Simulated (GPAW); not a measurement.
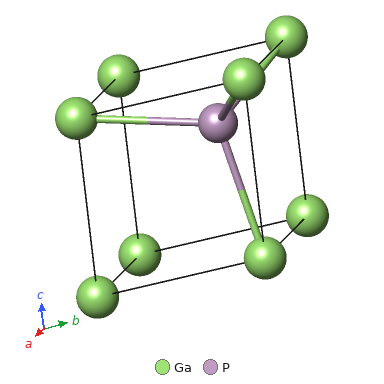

System: GaP, space group F-43m (No. 216). The picture shows the cell.

The given structure:
```yaml
crystal:
  lattice:
    - [0.00000, 2.74785, 2.74785]
    - [2.74785, 0.00000, 2.74785]
    - [2.74785, 2.74785, 0.00000]
  atoms:
    - { symbol: Ga, position: [0.00000, 0.00000, 0.00000] }
    - { symbol: P, position: [0.75000, 0.75000, 0.75000] }
```

Method: PAW DFT in plane waves, on a grid or in atomic orbitals, no spin polarisation; elastic constants in Voigt order on the axes of the given cell (GPAW 26.7.0). Level: revTPSS with D3(op).

```tsv
setting	value
k mesh	8×8×8
occupations	Fermi–Dirac
smearing width	0.05 eV
potentials	GPAW PAW data sets (gpaw data 1.2.1)
wave cutoff	600 eV
read at	relaxed cell
program settings	basis pw, grid held yes
```

The cell shown is the relaxed one, at which the result was read.

What does the calculation give for the Young's modulus as a function of direction in the xy, xz and yz planes?

Over all directions E runs from 92 to 154 GPa, a ratio of 1.67. E is 92 GPa along x, y and z alike, and 154 GPa along the body diagonal x + y + z. The Hill averages are K = 87 GPa and G = 50 GPa; K/G = 1.73.

Stiffness matrix C (GPa), Voigt order:
```csv
,xx,yy,zz,yz,xz,xy
xx,133.1,63.5,63.5,0.0,0.0,0.0
yy,63.5,133.1,63.5,0.0,0.0,0.0
zz,63.5,63.5,133.1,0.0,0.0,0.0
yz,0.0,0.0,0.0,63.7,0.0,0.0
xz,0.0,0.0,0.0,0.0,63.7,0.0
xy,0.0,0.0,0.0,0.0,0.0,63.7
```

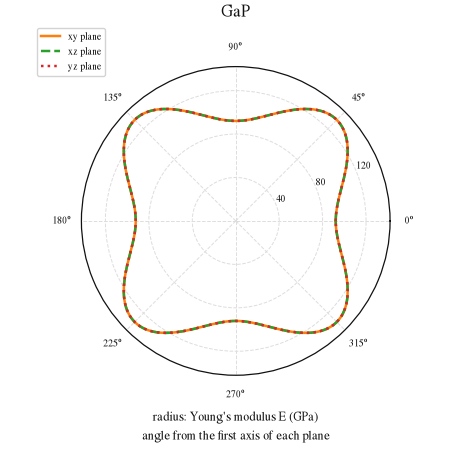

Run time: the GPAW run behind this (2 atoms in its input) took 14 min of wall time on one thread of Arm Neoverse V2. The host was shared with other jobs, which can slow a run.
